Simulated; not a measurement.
Geometry relaxation of AlH3

AlH3 (R-3c, 8 atoms in the cell), computed with DFT, r2SCAN, plane-wave PAW, default files, scalar-relativistic, no spin polarisation.

The structure derives from an entry of the Crystallography Open Database. It belongs to a series of runs on one base structure; here: functional r2SCAN, ions relaxed at fixed cell. Figures and captions count atoms from 1; the log counts them from 0 in places.

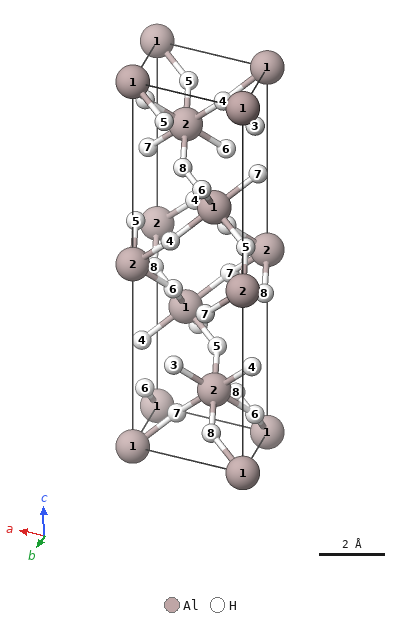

**Figure 1.** The input geometry (ball-and-stick view of the cell 3 times as large as that of the calculation, set on its symmetry axes, seen at an oblique angle; atoms are numbered from 1 in the order of the input). Near neighbours in the crystal (not all of them lie inside the picture): Al has 6 H at 1.71 Å; H has 2 Al at 1.71 Å.

### Input file
```yaml
crystal:
  lattice:
    - [2.2154495753, 1.2790904087, 3.9248]
    - [-2.2154495753, 1.2790904087, 3.9248]
    - [0.0, -2.5581808173, 3.9248]
  atoms:
    - { symbol: Al, position: [0.0, 0.0, 0.0] }
    - { symbol: Al, position: [0.5, 0.5, 0.5] }
    - { symbol: H, position: [0.878, 0.622, 0.25] }
    - { symbol: H, position: [0.25, 0.878, 0.622] }
    - { symbol: H, position: [0.622, 0.25, 0.878] }
    - { symbol: H, position: [0.122, 0.378, 0.75] }
    - { symbol: H, position: [0.75, 0.122, 0.378] }
    - { symbol: H, position: [0.378, 0.75, 0.122] }
kpoints:
  mp_grid: { grid: [9, 9, 9] }
scf:
  occupations: { method: fermi_dirac, width: 0.01 }
hamiltonian:
  xc: r2scan
  pseudopotentials: { kind: paw }
output:
  forces: true
  stress: true
  populations: true
  efg:
    quadrupole_moments_barn: { Al: 0.1466, H: 0.00285783 }
    contact_densities: true
relax:
  f_tol: 0.02
  max_steps: 60
```

Hardware: 1 thread of Arm Neoverse N1, 54 GiB of memory available, shared host.

Run as:
```bash
dft run input.yaml --threads 1 --pin off --max-ram 3072MiB --backend cpu --events-out ev --progress --plain --runs-dir out
```

### What the program printed
```
Warning: output.stress: scf.convergence.dr2_threshold = 1e-7 eV (the SCF's general default) is looser than the 8e-10 eV advised for a printed stress (1e-10 eV for each atom of the cell: 8). What an SCF threshold leaves in a stress goes as its square root, and in the free energy as the threshold itself, and one threshold admits the most on a small cell: of the crystals measured, under no hybrid functional and no lock of the moments, on runs that ended without the residual-converged pass, on stresses that held no estimate of that error, the worst erred by over 100 MPa in a component at 1e-7 eV an atom and by under 5 at 1e-10. Every solve of this run answers to scf.convergence.dr2_threshold, and the tensor of one is reported: a single SCF on the reported geometry and on this run's grids (its basis.xc_grid and basis.ecutrho_ratio typed), with scf.convergence.dr2_threshold at 8e-10 eV or tighter, prints it and tightens no other solve. Else set scf.convergence.dr2_threshold to 8e-10 eV or tighter. The threshold is an SCF's pass mark: one that does not reach it within its budget of iterations ends unconverged, or closes short of it on a stop that the run arms, and scf.convergence.dr2_threshold's page says what that costs each kind of run
Engine: dft, aarch64-unknown-linux-gnu
Pseudopotentials: kind: paw
Pseudopotential: Al, paw, valence charge 3, recommended cutoff 500 eV (meta_gga), Al.paw
Pseudopotential: H, paw, valence charge 1, recommended cutoff 500 eV (meta_gga), H.paw
Functional definition: r2SCAN
  parameter k0 = 0.174
  parameter k1 = 0.065
  parameter a1 = 4.9479
  exchange = r2scan_x(k0 = k0, k1 = k1, a1 = a1)
  correlation = r2scan_c
Crystal: 8 atoms, lattice volume = 66.732 Å³
Basis set: ecut = 500 eV, 1659 PW (Γ), exchange–correlation on 144×144×144 points (64 copies of the dense FFT grid, shifted against one another)
Bands: 14, of which v1, the nominal top of the filled ones, is band 6 counted from 1 (5 counted from 0)
Symmetry: 12 space group operations
Space group: R-3c (ITA 167), of the structure as read, at distance tolerance 4.1e-5 Å
k-points: 85 of 729
Non-local potential: Al, projectors of the file, l = 0: 2, l = 1: 2, l = 2: 1
Non-local potential: H, projectors of the file, l = 0: 2, l = 1: 1
PAW form: soft (Blöchl's): semilocal exchange-correlation on the pseudo side does not see the compensation charge
PAW frozen core: Al, regenerated for the run's functional (the file was generated under x = pbe(κ = 0.804, μ = 0.2195149727645171), c = pbe(β = 0.06672455060314922))
PAW one-centre angular grid: Al, 302 points (default); XC on 160 Gauss nodes
PAW one-centre angular grid: H, 302 points (default); XC on 160 Gauss nodes
Initial density: superposition of atomic densities (neutral atoms: chi_scale 0, normalization atom), corrected by the library's trained network
Initial wavefunctions: pseudopotential atomic-orbital guess
Functional: x = r2scan, c = r2scan; τ floored in thin density (d = 2e-4 eV/Å³)
SCF iter   1: F=—  HF=-1177.014039 eV  |F-HF|=—  |Δ(HF+E_count)|=         —  Δρ=4.07e-3  dr2=1.08e-2  dr2_τ=3.23e-2  ethr=1.77e-3  ⟨swp⟩=6.1  Hψ=7984  notcnv=0
preconditioner: auto → none  [insulator: Δε(μ)=2.856 eV  Ē_g=12.090 eV  σ=0.010 eV  W_gap=1.00  n_scr=14 (ndim 8)  ℏωp=15.7 eV  f_vac=0.000  D(μ)=0.00/eV (n_scr^D=0)  ε∞_Penn≈2.7]
SCF iter   2: F=—  HF=-1177.044660 eV  |F-HF|=—  |Δ(HF+E_count)|=   3.06e-2  Δρ=3.38e-3  dr2=6.77e-3  dr2_τ=6.08e-5  ethr=9.04e-5  ⟨swp⟩=2.7  Hψ=2974  notcnv=0  defer=200
SCF iter   3: F=—  HF=-1177.044359 eV  |F-HF|=—  |Δ(HF+E_count)|=   3.01e-4  Δρ=1.93e-3  dr2=1.95e-3  dr2_τ=4.05e-5  ethr=5.64e-5  ⟨swp⟩=2.0  Hψ=1982  notcnv=0  defer=200
SCF iter   4: F=—  HF=-1177.044912 eV  |F-HF|=—  |Δ(HF+E_count)|=   5.53e-4  Δρ=6.89e-4  dr2=2.38e-4  dr2_τ=3.68e-6  ethr=1.62e-5  ⟨swp⟩=3.0  Hψ=1980  notcnv=0  defer=200
iter 5 did not close the SCF: its close was put off for the readings that it lacked (scf_convergence_deferred on its scf_iter line)
SCF iter   5: F=-1177.044903 eV  HF=-1177.044902 eV  |F-HF|=1.56e-7  |Δ(HF+E_count)|=   9.40e-6  Δρ=3.83e-5  dr2=8.57e-7  dr2_τ=3.67e-8  ethr=1.99e-6  ⟨swp⟩=3.0  Hψ=1923  notcnv=0  defer=200
SCF iter   6: F=-1177.044903 eV  HF=-1177.044903 eV  |F-HF|=1.30e-7  |Δ(HF+E_count)|=   1.44e-7  Δρ=1.81e-5  dr2=1.63e-7  dr2_τ=2.08e-9  ethr=7.14e-9  ⟨swp⟩=1.0  Hψ=3032  notcnv=0
SCF 1 converged in 6 iterations: F = -1177.044903 eV  dr2 = 1.63e-7
  greatest PAW one-centre occupation: 0.381 electrons in one spin orbital (limit 2), on the Al atom at site 1 (counted from 0), in its partial waves of l = 0
relax step   1: F+E_penalty+E_count = -1177.04490263 eV  Δ(F+E_penalty+E_count) = +0.000e0 eV  max|allowed force component| = 6.065e-3 eV/Å  Δτ_max = 0.0000 Å  (6 SCF iters, dr2 threshold 1.00e-5 eV, accepted)
Initial density: handed on by an earlier stage of this run
Initial wavefunctions: those handed on with the density
iter 1 solved again at ethr=1.35e-9 eV; its pass at ethr=3.10e-3 eV (dr2=1.63e-7 eV) is discarded
SCF iter   1: F=—  HF=-1177.044903 eV  |F-HF|=—  |Δ(HF+E_count)|=         —  Δρ=1.81e-5  dr2=1.63e-7  dr2_τ=2.07e-9  ethr=1.35e-9  ⟨swp⟩=1.0  Hψ=4510  notcnv=0  defer=200
preconditioner: auto → none  [insulator: Δε(μ)=3.016 eV  Ē_g=12.148 eV  σ=0.010 eV  W_gap=1.00  n_scr=14 (ndim 8)  ℏωp=15.7 eV  f_vac=0.000  D(μ)=0.00/eV (n_scr^D=0)  ε∞_Penn≈2.7]
SCF iter   2: F=-1177.044903 eV  HF=-1177.044903 eV  |F-HF|=1.93e-8  |Δ(HF+E_count)|=   1.35e-7  Δρ=8.64e-6  dr2=3.61e-8  dr2_τ=6.68e-10  ethr=8.33e-10  ⟨swp⟩=2.0  Hψ=3509  notcnv=0
SCF 2 converged in 2 iterations: F = -1177.044903 eV  dr2 = 3.61e-8
relax step   2: F+E_penalty+E_count = -1177.04490266 eV  Δ(F+E_penalty+E_count) = -2.427e-8 eV  max|allowed force component| = 6.093e-3 eV/Å  Δτ_max = 0.0000 Å  (2 SCF iters, accepted)
NSCF: frozen V_eff on 85 k-points
the band table was solved once a step of the walk had ended and its energy, with any forces and stress, was formed, with the checks that follow a solve (8943 applications of the Hamiltonian). They found nothing against the state; the energy, forces and stress were not computed again (output.eigenvalues in the input reference)
iter 1 solved again at ethr=3.01e-10 eV; its pass at ethr=3.10e-3 eV (dr2=3.62e-8 eV) is discarded
SCF iter   1: F=—  HF=-1177.044903 eV  |F-HF|=—  |Δ(HF+E_count)|=         —  Δρ=8.64e-6  dr2=3.62e-8  dr2_τ=6.69e-10  ethr=3.01e-10  ⟨swp⟩=1.0  Hψ=5779  notcnv=0
preconditioner: auto → none  [insulator: Δε(μ)=3.016 eV  Ē_g=12.147 eV  σ=0.010 eV  W_gap=1.00  n_scr=14 (ndim 8)  ℏωp=15.7 eV  f_vac=0.000  D(μ)=0.00/eV (n_scr^D=0)  ε∞_Penn≈2.7]
SCF iter   2: F=-1177.044903 eV  HF=-1177.044903 eV  |F-HF|=6.38e-9  |Δ(HF+E_count)|=   1.69e-8  Δρ=4.03e-6  dr2=7.57e-9  dr2_τ=1.46e-10  ethr=3.01e-10  ⟨swp⟩=3.0  Hψ=2550  notcnv=0
SCF 3 converged in 2 iterations: F = -1177.044903 eV  dr2 = 7.57e-9
```

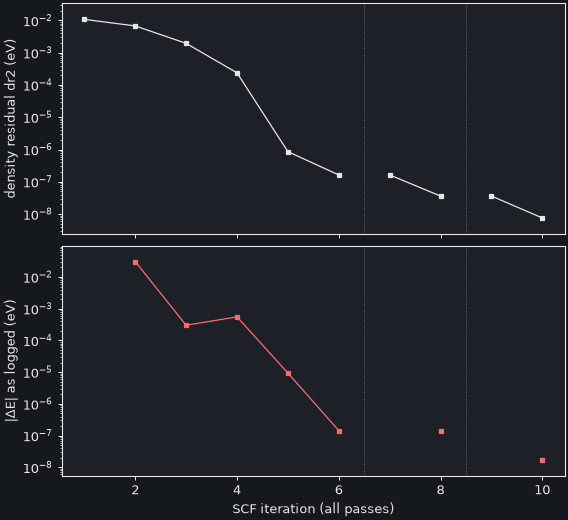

**Figure 2.** Convergence of the self-consistent field: density residual dr2 and size of the energy change against the SCF iteration. Dotted lines part the SCF passes that the log prints in full.

```
NSCF: frozen V_eff on 85 k-points
the band table was solved once a step of the walk had ended and its energy, with any forces and stress, was formed, with the checks that follow a solve (7425 applications of the Hamiltonian). They found nothing against the state; the energy, forces and stress were not computed again (output.eigenvalues in the input reference)
SCF converged after 2 iterations
Free energy (F): -1177.044903 eV
Harris-Foulkes:  -1177.044903 eV  (|F-HF|=6.38e-9)
Internal energy: -1177.044903 eV  (E = F + TS)
E sigma→0 (E₀):  -1177.044903 eV
Fermi energy:    2.370289 eV
--- Per-component energies (eV) ---
  E_band       = -28.611984
  E_kinetic    = 135.533477
  E_local      = -94.908613  (includes V_loc(G=0)·N_el)
  E_nonlocal   = 27.247337
  E_hartree    = 24.936997
  E_xc         = -130.401909
  E_vxc        = -141.022173  (∫ρ·V_xc dr)
  E_paw        = -949.486349  (= ΣΔE_a)
  E_vpaw       = -11.130269  (= ΣTr[D̂ρ^β])
  E_aug_tail   = -0.002850  (compensation charges beyond the density's cutoff)
  E_vtau       = 5.797615  (kinetic-family band-sum trace: ∫τ·v_τ [+ j·A + Jᵃ·Aᵃ] dr)
  E_ewald      = -189.842776
  E_core_change = -0.120216  (= ΣΔE_core)
  E_smearing   = -0.000000  (= −TS)
  E_closure    = 0.000000  (closes the sum)
  Σ components = -1177.044903   (vs F -1177.044903, Δ=0.00e0)
--- Forces (eV/Å), atoms counted from 1 ---
  atom   1  Al     0.00000000     0.00000000     0.00000000
  atom   2  Al    -0.00000000     0.00000000     0.00000000
  atom   3  H     -0.00610167     0.00000000    -0.00000000
  atom   4  H      0.00305083    -0.00528420     0.00000000
  atom   5  H      0.00305083     0.00528420    -0.00000000
  atom   6  H      0.00610167    -0.00000000     0.00000000
  atom   7  H     -0.00305083     0.00528420    -0.00000000
  atom   8  H     -0.00305083    -0.00528420     0.00000000
  max |Σ_I F_I| component: 1.73e-18 eV/Å
--- Stress (GPa, compression-positive) ---
       -0.088486       0.000000      -0.000000
        0.000000      -0.088486      -0.000000
       -0.000000      -0.000000      -0.177420
  P = ⅓ Tr σ = -0.1181 GPa (-1.181 kbar)
--- PAW observables at the nuclei: V_zz in 10²¹ V/m², potentials from the cell's mean, atoms counted from 1 ---
  atom   1  Al V_zz =    -0.036135   η = 0.0000   by run symmetry: allowed   C_q = -0.1281 MHz
            electrostatic potential = -1222.954812 V   contact ρ = 10063.164284 e/Å³
  atom   2  Al V_zz =    -0.036135   η = 0.0000   by run symmetry: allowed   C_q = -0.1281 MHz
            electrostatic potential = -1222.954812 V   contact ρ = 10063.164284 e/Å³
  atom   3  H  V_zz =    +1.332072   η = 0.1445   by run symmetry: allowed   C_q = +0.0920 MHz
            electrostatic potential = -39.483066 V   contact ρ = 3.150047 e/Å³
  atom   4  H  V_zz =    +1.332072   η = 0.1445   by run symmetry: allowed   C_q = +0.0920 MHz
            electrostatic potential = -39.483066 V   contact ρ = 3.150047 e/Å³
  atom   5  H  V_zz =    +1.332072   η = 0.1445   by run symmetry: allowed   C_q = +0.0920 MHz
            electrostatic potential = -39.483066 V   contact ρ = 3.150047 e/Å³
  atom   6  H  V_zz =    +1.332072   η = 0.1445   by run symmetry: allowed   C_q = +0.0920 MHz
            electrostatic potential = -39.483066 V   contact ρ = 3.150047 e/Å³
  atom   7  H  V_zz =    +1.332072   η = 0.1445   by run symmetry: allowed   C_q = +0.0920 MHz
            electrostatic potential = -39.483066 V   contact ρ = 3.150047 e/Å³
  atom   8  H  V_zz =    +1.332072   η = 0.1445   by run symmetry: allowed   C_q = +0.0920 MHz
            electrostatic potential = -39.483066 V   contact ρ = 3.150047 e/Å³
--- Band table (eV; the first three rows and the last of 85) ---
  k-point 0: bands = ["-8.0679", "-1.6345", "-0.9615", "-0.9615", "0.7423", "0.7423", "3.8618", "7.4243", "7.5157", "7.5157", "8.6199", "8.6199", "8.7697", "10.8915"]
  k-point 1: bands = ["-7.9418", "-1.6960", "-1.3477", "-0.9895", "0.5856", "0.6645", "4.1713", "7.2713", "7.3232", "7.9465", "7.9586", "8.8400", "9.9169", "11.6472"]
  k-point 2: bands = ["-7.5660", "-2.6159", "-1.4032", "-1.0365", "0.2010", "0.4165", "4.7409", "6.7799", "7.3706", "7.8938", "8.5815", "10.0429", "11.5377", "13.3380"]
  k-point 84: bands = ["-5.9378", "-5.6328", "-1.2842", "-0.9523", "-0.0778", "0.0926", "6.7161", "6.7745", "9.1958", "9.5760", "9.8496", "11.0439", "12.0737", "12.3477"]
--- Relaxed structure (2 steps of the walk, 2 accepted, 0 SCFs on fresh bases) ---
  F+E_penalty+E_count = -1177.04490266 eV   max|allowed force component| = 6.093e-3 eV/Å
  atoms:
    - { symbol: Al, position: [0.0, 0.0, 0.0] }
    - { symbol: Al, position: [0.5000000000000001, 0.5000000000000001, 0.5000000000000001] }
    - { symbol: H, position: [0.8780000000000001, 0.622, 0.25] }
    - { symbol: H, position: [0.25, 0.8780000000000001, 0.6220000000000001] }
    - { symbol: H, position: [0.6220000000000001, 0.25, 0.8780000000000002] }
    - { symbol: H, position: [0.12199999999999994, 0.378, 0.7500000000000001] }
    - { symbol: H, position: [0.7500000000000001, 0.122, 0.37800000000000006] }
    - { symbol: H, position: [0.378, 0.75, 0.122] }
--- Löwdin populations: 8 sites ---
  site symbol       q [e]
     0     Al      2.1783
     1     Al      2.1783
     2      H      1.2557
     3      H      1.2557
     4      H      1.2557
     5      H      1.2557
     6      H      1.2557
     7      H      1.2557
  spilling = 0.009091 (of n_electrons = 12.000000)
```

### Trajectory as extended XYZ (Å, eV, eV/Å), 2 frames, from step=1 to step=2
```
8
Lattice="2.2154 1.2791 3.9248 -2.2154 1.2791 3.9248 0.0000 -2.5582 3.9248" Properties=species:S:1:pos:R:3:forces:R:3 step=1 energy=-1177.04490
Al    0.0000    0.0000    0.0000    0.0000   0.0000   0.0000
Al    0.0000    0.0000    5.8872    0.0000   0.0000   0.0000
H     0.5672    1.2791    6.8684   -0.0061   0.0000   0.0000
H    -1.3913   -0.1484    6.8684    0.0030  -0.0053   0.0000
H     0.8241   -1.1307    6.8684    0.0030   0.0053   0.0000
H    -0.5672   -1.2791    4.9060    0.0061   0.0000   0.0000
H     1.3913    0.1484    4.9060   -0.0030   0.0053   0.0000
H    -0.8241    1.1307    4.9060   -0.0030  -0.0053   0.0000
8
Lattice="2.2154 1.2791 3.9248 -2.2154 1.2791 3.9248 0.0000 -2.5582 3.9248" Properties=species:S:1:pos:R:3:forces:R:3 step=2 energy=-1177.04490
Al    0.0000    0.0000    0.0000    0.0000   0.0000   0.0000
Al    0.0000    0.0000    5.8872    0.0000   0.0000   0.0000
H     0.5672    1.2791    6.8684   -0.0061   0.0000   0.0000
H    -1.3913   -0.1484    6.8684    0.0030  -0.0053   0.0000
H     0.8241   -1.1307    6.8684    0.0030   0.0053   0.0000
H    -0.5672   -1.2791    4.9060    0.0061   0.0000   0.0000
H     1.3913    0.1484    4.9060   -0.0030   0.0053   0.0000
H    -0.8241    1.1307    4.9060   -0.0030  -0.0053   0.0000
```

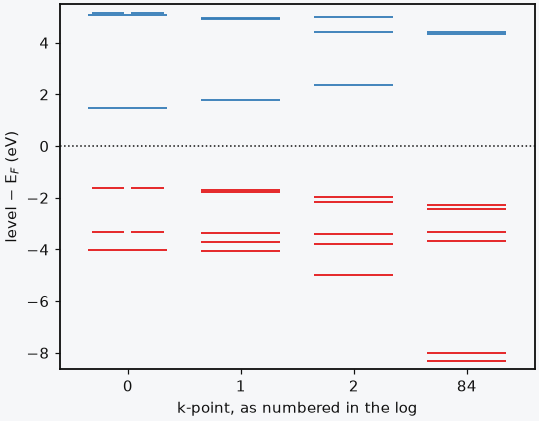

**Figure 3.** Kohn–Sham levels near the Fermi level (dotted) at the few k-points that the log prints; levels within 0.02 eV of each other stand side by side. Among these points the highest filled and lowest empty levels are 3.12 eV apart; the gap on the full mesh, 3.02 eV, has an edge at a point that isn't printed.

### Key numbers

```csv
quantity,value
outcome,converged
space group (tolerance 0.01 Å),R-3c (167)
electrons treated,12
free energy,−1177.0449 eV
Fermi energy,2.370 eV
gap on the k-point mesh,3.02 eV
pressure,−0.12 GPa
final volume,66.73 Å³
field gradient V_zz (10²¹ V/m²),"Al −0.0361, Al −0.0361, H 1.33, H 1.33, H 1.33, H 1.33, H 1.33, H 1.33"
largest force (length of the vector) at the end,0.006 eV/Å
final cell,"a = 4.685 Å, b = 4.685 Å, c = 4.685 Å, α = 56.44°, β = 56.44°, γ = 56.44°"
wall time,57 s
peak memory,0.63 GiB
```

### Notes

Warnings of the run: the SCF threshold is looser than advised for the printed stress.
